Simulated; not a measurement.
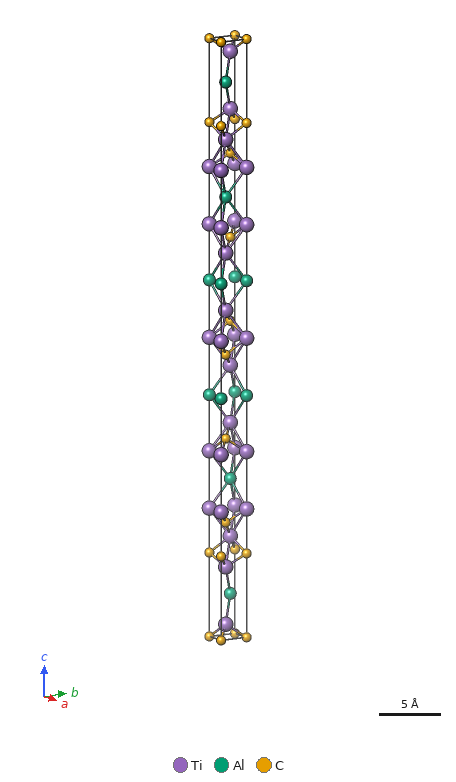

Fig. 1: The input geometry (ball-and-stick view of the cell 3 times as large as that of the calculation, set on its symmetry axes, seen slightly off an axis).

**Single-point calculation, with input and output: Ti5Al2C3**

Ti5Al2C3 (10 atoms in the cell), computed with DFT, PBE, plane waves, PAW, Ueff = 1 eV on Ti d, spin-polarised.

The structure derives from a Materials Project entry.

### Input file
```yaml
crystal:
  lattice:
    - [1.567691139, 0.9051069011, 16.5284028087]
    - [-1.567691139, 0.9051069011, 16.5284028087]
    - [0.0, -1.8102138022, 16.5284028087]
  atoms:
    - { symbol: Ti, position: [0.5, 0.5, 0.5] }
    - { symbol: Ti, position: [0.7855318821, 0.7855318821, 0.7855318821] }
    - { symbol: Ti, position: [0.6896857319, 0.6896857319, 0.6896857319] }
    - { symbol: Ti, position: [0.3103142681, 0.3103142681, 0.3103142681] }
    - { symbol: Ti, position: [0.2144681179, 0.2144681179, 0.2144681179] }
    - { symbol: Al, position: [0.5959830926, 0.5959830926, 0.5959830926] }
    - { symbol: Al, position: [0.4040169074, 0.4040169074, 0.4040169074] }
    - { symbol: C, position: [0.8597192814, 0.8597192814, 0.8597192814] }
    - { symbol: C, position: [0.1402807186, 0.1402807186, 0.1402807186] }
    - { symbol: C, position: [0.0, 0.0, 0.0] }
basis:
  ecutwfc: 420
kpoints:
  mp_grid: { grid: [12, 12, 12] }
hamiltonian:
  xc: pbe
  hubbard: { sites: [{ species: Ti, l: d, u_eff: 1.0 }], double_counting: amf }
scf:
  occupations: { method: gaussian, width: 0.1 }
output:
  forces: true
  eigenvalues: true
  stress: true
magnetization:
  spin_polarized: true
```

Run on 2 threads of AMD EPYC (Zen 5), 32 GiB of memory available, shared host.

Launch command:
```bash
dft run input.yaml --threads 2 --pin off --max-ram 5120MiB --backend cpu --events-out ev --progress --plain --runs-dir out
```

### The program's output
```
basis.fft_grid_basis auto: the FFT boxes are laid along the combinations [[1, 0, -1], [0, 1, -1], [0, 0, 1]] of the cell's own vectors, 3.135, 3.135 and 16.627 Å long. The dense box has 24×24×120 points. Along the cell's own vectors, as sized, it would have 120×120×120, 25.00 times as many. Of the 12 symmetry operations that the crystal satisfies within crystal.symmetry.tolerance (time reversal apart; of a slab, those that keep its plane) the dense box along the cell's own vectors carries 12, and the one as laid loses 8 of those. basis.fft_grid_basis: typed keeps the cell's own vectors: state it where this run's energies or levels are differenced outside the engine with another run's, or held beside a run that keeps those vectors.
Ti: projections on atomic orbitals take those of the free atom [Ne] 3s2 3p6 3d2 4s2, of charge +0.00 (hamiltonian.pseudopotentials.projection_atoms); the dataset's partial waves leave at most 4.1e-7 of an orbital's norm unspanned inside its sphere
Al: projections on atomic orbitals take those of the free atom [Ne] 3s2 3p1, of charge +0.00 (hamiltonian.pseudopotentials.projection_atoms); the dataset's partial waves leave at most 3.3e-8 of an orbital's norm unspanned inside its sphere
C: projections on atomic orbitals take those of the free atom [He] 2s2 2p2, of charge +0.00 (hamiltonian.pseudopotentials.projection_atoms); the dataset's partial waves leave at most 3.7e-9 of an orbital's norm unspanned inside its sphere
band count auto-derived: 54 (N_el = 78.0; filled up to band 39; 49 by the electrons, moments and atoms)
Engine: dft, x86_64-unknown-linux-gnu
Pseudopotentials: kind: paw
Pseudopotential: Ti, paw, valence charge 12, recommended cutoff 420 eV (normal), Ti.paw
Pseudopotential: Al, paw, valence charge 3, recommended cutoff 420 eV (normal), Al.paw
Pseudopotential: C, paw, valence charge 4, recommended cutoff 420 eV (normal), C.paw
Functional definition: PBE
  parameter kappa = 0.804
  parameter beta = 0.06672455060314922
  exchange = pbe_x(kappa = kappa, mu = beta*pi^2/3)
  correlation = pbe_c(beta = beta)
Crystal: 10 atoms, lattice volume = 140.716 Å³
Basis set: ecut = 420 eV, 2737 PW (Γ), FFT grids on a1−a3, a2−a3, a3, exchange–correlation on 48×48×240 points (8 copies of the dense FFT grid, shifted against one another)
Bands: 54, of which v1, the nominal top of the filled ones, is band 39 counted from 1 (38 counted from 0)
Symmetry: 12 space group operations
Space group: R-3m (ITA 166), of the structure as read, at distance tolerance 5.2e-5 Å
k-points: 189 of 1728
Non-local potential: Ti, projectors of the file, l = 0: 3, l = 1: 2, l = 2: 3, l = 3: 1
Non-local potential: Al, projectors of the file, l = 0: 2, l = 1: 2, l = 2: 1
Non-local potential: C, projectors of the file, l = 0: 2, l = 1: 2, l = 2: 1
PAW form: soft (Blöchl's): semilocal exchange-correlation on the pseudo side does not see the compensation charge
PAW one-centre angular grid: Ti, 590 points (default); XC on 64 Gauss nodes
PAW one-centre angular grid: Al, 110 points (default); XC on 64 Gauss nodes
PAW one-centre angular grid: C, 110 points (default); XC on 64 Gauss nodes
Initial density: superposition of atomic densities (chi_scale 0.1, normalization cell, long waves kept whole (reshape's long-wave potential 1.73 eV rms))
Initial wavefunctions: pseudopotential atomic-orbital guess
Functional: x = pbe(κ = 0.804, μ = 0.2195149727645171), c = pbe(β = 0.06672455060314922)
SCF iter   1: F=—  HF=-14341.797271 eV  |F-HF|=—  |Δ(HF+E_count)|=         —  Δρ=5.52e-2 (↑5.52e-2 ↓5.52e-2)  dr2=1.96e2  dr2_m=0.00e0  M=0.000 μB ∫|m|=0.000 μB  β_m=0.30  ethr=3.10e-3  ⟨swp⟩=6.2  Hψ=42358  notcnv=0  defer=47
preconditioner: auto → Kerker (q_TF=auto, 2.473 Å⁻¹)  [metal: Δε(μ)=0.015 eV  Ē_g=6.636 eV  σ=0.100 eV  W_gap=0.08  n_scr=36 (ndim 8)  ℏωp=19.3 eV  f_vac=0.000  D(μ)=4.87/eV (n_scr^D=42)]
spin=Collinear: Kerker preconditioning applied to the charge; magnetization (m = ρ↑ − ρ↓) channel mixes plain (no charge-response kernel on spin).
SCF iter   2: F=—  HF=-14336.200272 eV  |F-HF|=—  |Δ(HF+E_count)|=    5.60e0  Δρ=2.70e-2 (↑2.70e-2 ↓2.70e-2)  dr2=7.37e1  dr2_m=0.00e0  M=0.000 μB ∫|m|=0.000 μB  β_m=0.42  ethr=3.10e-3  ⟨swp⟩=2.7  Hψ=19837  notcnv=0  defer=1305
SCF iter   3: F=—  HF=-14333.933601 eV  |F-HF|=—  |Δ(HF+E_count)|=    2.27e0  Δρ=1.26e-2 (↑1.26e-2 ↓1.26e-2)  dr2=7.06e0  dr2_m=0.00e0  M=0.000 μB ∫|m|=0.000 μB  β_m=0.47  ethr=3.10e-3  ⟨swp⟩=3.4  Hψ=18874  notcnv=0  defer=1461
SCF iter   4: F=—  HF=-14333.652477 eV  |F-HF|=—  |Δ(HF+E_count)|=   2.81e-1  Δρ=6.17e-3 (↑6.17e-3 ↓6.17e-3)  dr2=2.90e0  dr2_m=0.00e0  M=0.000 μB ∫|m|=0.000 μB  β_m=0.47  ethr=3.10e-3  ⟨swp⟩=2.3  Hψ=16024  notcnv=0  defer=1455
SCF iter   5: F=—  HF=-14325.811047 eV  |F-HF|=—  |Δ(HF+E_count)|=    7.84e0  Δρ=6.46e-2 (↑6.46e-2 ↓4.42e-2)  dr2=2.95e0  dr2_m=3.67e0  M=8.788 μB ∫|m|=8.788 μB  ethr=3.10e-3  ⟨swp⟩=2.8  Hψ=10741  notcnv=0  defer=1455
Mixer restart at iter 5: flushing history
SCF iter   6: F=—  HF=-14331.848323 eV  |F-HF|=—  |Δ(HF+E_count)|=         —  Δρ=3.99e-2 (↑3.80e-2 ↓3.99e-2)  dr2=6.22e-1  dr2_m=1.94e0  M=1.931 μB ∫|m|=2.394 μB  β_m=0.47  ethr=3.10e-3  ⟨swp⟩=4.2  Hψ=37447  notcnv=0  defer=1973
SCF iter   7: F=—  HF=-14332.845646 eV  |F-HF|=—  |Δ(HF+E_count)|=   9.97e-1  Δρ=2.67e-2 (↑2.67e-2 ↓2.53e-2)  dr2=8.96e-2  dr2_m=8.62e-1  M=1.175 μB ∫|m|=1.592 μB  β_m=0.73  ethr=7.98e-4  ⟨swp⟩=2.3  Hψ=26067  notcnv=0  defer=2361
SCF iter   8: F=—  HF=-14333.626052 eV  |F-HF|=—  |Δ(HF+E_count)|=   7.80e-1  Δρ=1.17e-2 (↑1.05e-2 ↓1.17e-2)  dr2=2.46e0  dr2_m=4.47e-2  M=0.339 μB ∫|m|=0.592 μB  β_m=0.67  ethr=1.15e-4  ⟨swp⟩=3.3  Hψ=44235  notcnv=0  defer=2495
SCF iter   9: F=—  HF=-14333.562865 eV  |F-HF|=—  |Δ(HF+E_count)|=   6.32e-2  Δρ=2.49e-3 (↑2.21e-3 ↓2.49e-3)  dr2=1.00e-1  dr2_m=5.05e-3  M=0.053 μB ∫|m|=0.241 μB  β_m=0.75  ethr=1.15e-4  ⟨swp⟩=2.5  Hψ=38566  notcnv=0  defer=2994
SCF iter  10: F=—  HF=-14333.569777 eV  |F-HF|=—  |Δ(HF+E_count)|=   6.91e-3  Δρ=2.16e-3 (↑2.16e-3 ↓1.39e-3)  dr2=7.10e-2  dr2_m=1.28e-3  M=0.034 μB ∫|m|=0.128 μB  β_m=0.69  ethr=1.15e-4  ⟨swp⟩=2.0  Hψ=23472  notcnv=0  defer=3021
Mixer restart at iter 10: flushing history
SCF iter  11: F=—  HF=-14333.569129 eV  |F-HF|=—  |Δ(HF+E_count)|=         —  Δρ=5.03e-4 (↑5.03e-4 ↓5.03e-4)  dr2=1.03e-2  dr2_m=0.00e0  M=0.000 μB ∫|m|=0.000 μB  β_m=0.69  ethr=9.10e-5  ⟨swp⟩=3.9  Hψ=19033  notcnv=0  defer=1045
SCF iter  12: F=—  HF=-14333.568834 eV  |F-HF|=—  |Δ(HF+E_count)|=   2.95e-4  Δρ=3.75e-4 (↑3.75e-4 ↓3.75e-4)  dr2=9.97e-4  dr2_m=0.00e0  M=0.000 μB ∫|m|=0.000 μB  β_m=0.56  ethr=1.33e-5  ⟨swp⟩=2.0  Hψ=12976  notcnv=0  defer=1002
SCF iter  13: F=—  HF=-14333.568661 eV  |F-HF|=—  |Δ(HF+E_count)|=   1.73e-4  Δρ=9.68e-5 (↑9.68e-5 ↓9.68e-5)  dr2=1.35e-3  dr2_m=0.00e0  M=0.000 μB ∫|m|=0.000 μB  β_m=0.56  ethr=1.28e-6  ⟨swp⟩=2.0  Hψ=13126  notcnv=0  defer=1002
SCF iter  14: F=—  HF=-14333.568613 eV  |F-HF|=—  |Δ(HF+E_count)|=   4.82e-5  Δρ=5.58e-5 (↑5.58e-5 ↓5.58e-5)  dr2=2.56e-5  dr2_m=0.00e0  M=0.000 μB ∫|m|=0.000 μB  β_m=0.50  ethr=1.28e-6  ⟨swp⟩=1.2  Hψ=8617  notcnv=0  defer=1002
SCF iter  15: F=—  HF=-14333.568532 eV  |F-HF|=—  |Δ(HF+E_count)|=   8.10e-5  Δρ=1.40e-5 (↑1.40e-5 ↓1.40e-5)  dr2=1.02e-6  dr2_m=0.00e0  M=0.000 μB ∫|m|=0.000 μB  β_m=0.63  ethr=3.28e-8  ⟨swp⟩=2.0  Hψ=11664  notcnv=0  defer=1002
SCF iter  16: F=—  HF=-14333.568532 eV  |F-HF|=—  |Δ(HF+E_count)|=   7.27e-8  Δρ=9.30e-6 (↑9.30e-6 ↓9.30e-6)  dr2=1.36e-6  dr2_m=0.00e0  M=0.000 μB ∫|m|=0.000 μB  β_m=0.63  ethr=1.31e-9  ⟨swp⟩=2.0  Hψ=14870  notcnv=0  defer=1002
SCF iter  17: F=-14333.568532 eV  HF=-14333.568532 eV  |F-HF|=4.38e-8  |Δ(HF+E_count)|=   9.20e-8  Δρ=2.15e-6 (↑2.15e-6 ↓2.15e-6)  dr2=5.97e-8  dr2_m=0.00e0  M=0.000 μB ∫|m|=0.000 μB  ethr=1.28e-10  ⟨swp⟩=10.4  Hψ=50886  notcnv=0
SCF 1 converged in 17 iterations: F = -14333.568532 eV  dr2 = 5.97e-8
  greatest PAW one-centre occupation: 0.999 electrons in one spin orbital (limit 2), on the Ti atom at site 0 (counted from 0), in its partial waves of l = 0
```

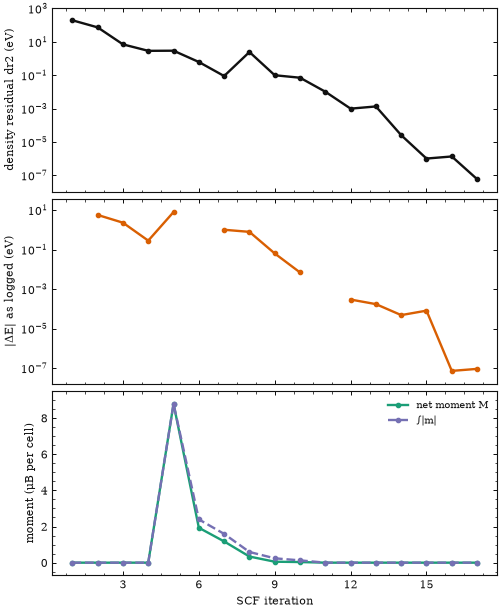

Fig. 2: Convergence of the self-consistent field: density residual dr2, size of the energy change and magnetic moment against the SCF iteration. The residual comes down, with one marked jump up, by a factor of about 25, at step 8. The net moment starts and ends at 0.0 μB per cell, with excursions between 0.0 and 8.8 on the way, and ∫|m| falls to zero.

```
SCF converged after 17 iterations
Magnetization: 0.0000 μB (39.0000 up, 39.0000 down)
Absolute magnetization: 0.0000 μB (∫|ρ↑−ρ↓|)
Spin contamination: 0.0000 ħ² per cell (⟨S²⟩ above its minimum at these occupations)
Per-site moments (μB) at R_I (Å): [(0.0, 0.9213315522166551), (0.0, 0.8657085746972321), (0.0, 0.8827576832748171), (0.0, 0.8827576832748163), (0.0, 0.8657085746972314), (0.0, 1.228030698620676), (0.0, 1.2280306986206748), (0.0, 0.8657085746972314), (0.0, 0.8657085746972321), (0.0, 0.8827576832748163)]
Free energy (F): -14333.568532 eV
Harris-Foulkes:  -14333.568532 eV  (|F-HF|=4.38e-8)
Internal energy: -14333.549588 eV  (E = F + TS)
E sigma→0 (E₀):  -14333.559060 eV
Entropy (-TS):   -0.018944 eV (-1.894 meV/atom)
Fermi energy:    11.116806 eV
--- Per-component energies (eV) ---
  E_band       = -834.447872
  E_kinetic    = 1665.640560
  E_local      = -7972.803352  (includes V_loc(G=0)·N_el)
  E_nonlocal   = 131.877689
  E_hartree    = 3531.549519
  E_xc         = -712.590470
  E_vxc        = -848.664465  (∫ρ·V_xc dr)
  E_hubbard    = -0.070608  (on-site DFT+U / exact-exchange correction)
  E_vhub       = -0.141213  (the Hubbard potential's part of the band-sum identity)
  E_paw        = -6464.767312  (= ΣΔE_a)
  E_vpaw       = -873.468748  (= ΣTr[D̂ρ^β])
  E_aug_tail   = 0.000615  (compensation charges beyond the density's cutoff)
  E_ewald      = -4512.386229
  E_smearing   = -0.018944  (= −TS)
  E_closure    = -0.000000  (closes the sum)
  Σ components = -14333.568532   (vs F -14333.568532, Δ=0.00e0)
DFT+U double counting: amf (around mean field; hamiltonian.hubbard.double_counting)
--- Forces (eV/Å), atoms counted from 1 ---
  atom   1  Ti     0.00000000    -0.00000000     0.00000000
  atom   2  Ti     0.00000000    -0.00000000    -0.02499769
  atom   3  Ti     0.00000000    -0.00000000     0.03524291
  atom   4  Ti     0.00000000     0.00000000    -0.03524291
  atom   5  Ti     0.00000000     0.00000000     0.02499769
  atom   6  Al     0.00000000    -0.00000000     0.00311677
  atom   7  Al     0.00000000     0.00000000    -0.00311677
  atom   8  C      0.00000000    -0.00000000     0.01136380
  atom   9  C      0.00000000     0.00000000    -0.01136380
  atom  10  C      0.00000000     0.00000000     0.00000000
  max |Σ_I F_I| component: 1.21e-17 eV/Å
--- Stress (GPa, compression-positive) ---
       -8.217495       0.000000       0.000000
        0.000000      -8.217495      -0.000000
        0.000000      -0.000000      -6.835811
  P = ⅓ Tr σ = -7.7569 GPa (-77.569 kbar)
--- Band table (eV; the first three rows and the last of 378) ---
  k-point 0 ↑: bands = ["-45.6464", "-45.6177", "-45.5808", "-45.5622", "-45.5530", "-22.1344", "-22.1120", "-21.9227", "-21.7702", "-21.7457", "-21.7457", "-21.7287", "-21.6995", "-21.6995", "-21.6856", "-21.6856", "-21.6739", "-21.6739", "-21.6493", "-21.6493", "-0.5511", "0.0505", "0.8057", "3.6504", "3.7579", "5.9578", "6.3283", "8.2649", "8.3816", "8.3816", "8.7292", "8.7292", "9.0515", "9.5187", "9.5187", "9.8651", "11.7417", "11.7557", "11.7557", "11.9020", "11.9175", "11.9175", "12.6639", "12.6639", "12.7318", "12.7318", "12.8516", "12.8516", "13.6350", "13.6350", "13.7644", "13.7644", "14.4782", "14.9681"]
  k-point 1 ↑: bands = ["-45.6432", "-45.6144", "-45.5784", "-45.5607", "-45.5516", "-22.1267", "-22.1063", "-21.9256", "-21.7810", "-21.7622", "-21.7527", "-21.7392", "-21.7106", "-21.7068", "-21.6968", "-21.6901", "-21.6897", "-21.6759", "-21.6651", "-21.6507", "-0.4419", "0.1361", "0.8585", "3.7718", "3.8787", "6.0869", "6.4539", "7.9986", "8.4176", "8.4236", "8.6220", "8.7473", "9.0379", "9.4841", "9.4932", "9.8742", "11.5863", "11.7059", "11.7581", "11.8375", "11.9285", "11.9940", "12.3905", "12.5816", "12.5878", "12.7078", "12.9383", "12.9542", "13.6800", "13.6802", "13.7260", "13.7895", "14.7226", "14.9446"]
  k-point 2 ↑: bands = ["-45.6343", "-45.6052", "-45.5720", "-45.5568", "-45.5482", "-22.1058", "-22.0911", "-21.9398", "-21.8211", "-21.8054", "-21.7739", "-21.7710", "-21.7398", "-21.7319", "-21.7256", "-21.7090", "-21.7057", "-21.7024", "-21.6819", "-21.6558", "-0.1326", "0.3716", "0.9946", "4.1359", "4.2360", "6.4432", "6.7909", "7.7448", "7.9333", "8.5143", "8.5196", "8.7812", "8.8161", "9.4193", "9.6002", "9.9365", "11.1235", "11.2779", "11.6172", "11.9536", "12.0249", "12.0696", "12.1820", "12.3975", "12.6538", "12.7681", "12.9736", "13.0192", "13.7486", "13.7738", "13.8603", "13.8665", "14.7609", "15.0449"]
  k-point 188 ↓: bands = ["-45.6464", "-45.6177", "-45.5808", "-45.5622", "-45.5530", "-22.1344", "-22.1120", "-21.9227", "-21.7702", "-21.7457", "-21.7457", "-21.7287", "-21.6995", "-21.6995", "-21.6856", "-21.6856", "-21.6739", "-21.6739", "-21.6493", "-21.6493", "-0.5508", "0.0493", "0.8075", "3.5616", "3.8677", "5.7790", "6.5625", "8.0349", "8.3817", "8.3817", "8.7293", "8.7293", "9.5024", "9.5187", "9.5187", "9.5520", "11.7558", "11.7558", "11.7921", "11.8655", "11.9173", "11.9173", "12.6660", "12.6660", "12.7284", "12.7284", "12.8535", "12.8535", "13.6324", "13.6324", "13.7664", "13.7664", "14.4792", "14.9180"]
Occupation matrices written to [file]
```

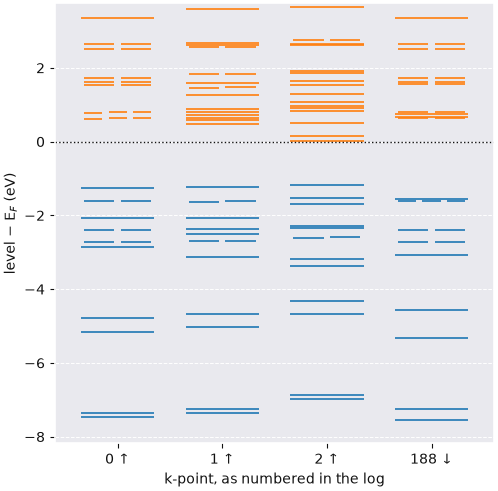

Fig. 3: Kohn–Sham levels near the Fermi level (dotted) at the few k-points that the log prints; levels within 0.02 eV of each other stand side by side. The system is metallic on the full mesh.

### Summary

- outcome: converged
- space group (tolerance 0.01 Å): R-3m (166)
- electrons treated: 78
- free energy: −14333.5685 eV
- Fermi energy: 11.117 eV
- gap on the k-point mesh: none (metallic)
- net moment of the cell: 0.00 μB
- integrated absolute moment: 0.00 μB
- pressure: −7.76 GPa
- largest force (length of the vector): 0.035 eV/Å
- wall time: 35 s (CPU time 69 s)
- peak memory: 2.9 GiB

### Notes

Settings chosen away from the usual ones: hamiltonian.hubbard set to {"sites": [{"species": "Ti", "l": "d", "u_eff": 1.0}], "double_counting": "amf"}; magnetization set to {"spin_polarized": true}. The program warns: spin is on but no starting moments are given. The cell is under a tension of 7.8 GPa at this level, so it is not at its equilibrium volume.
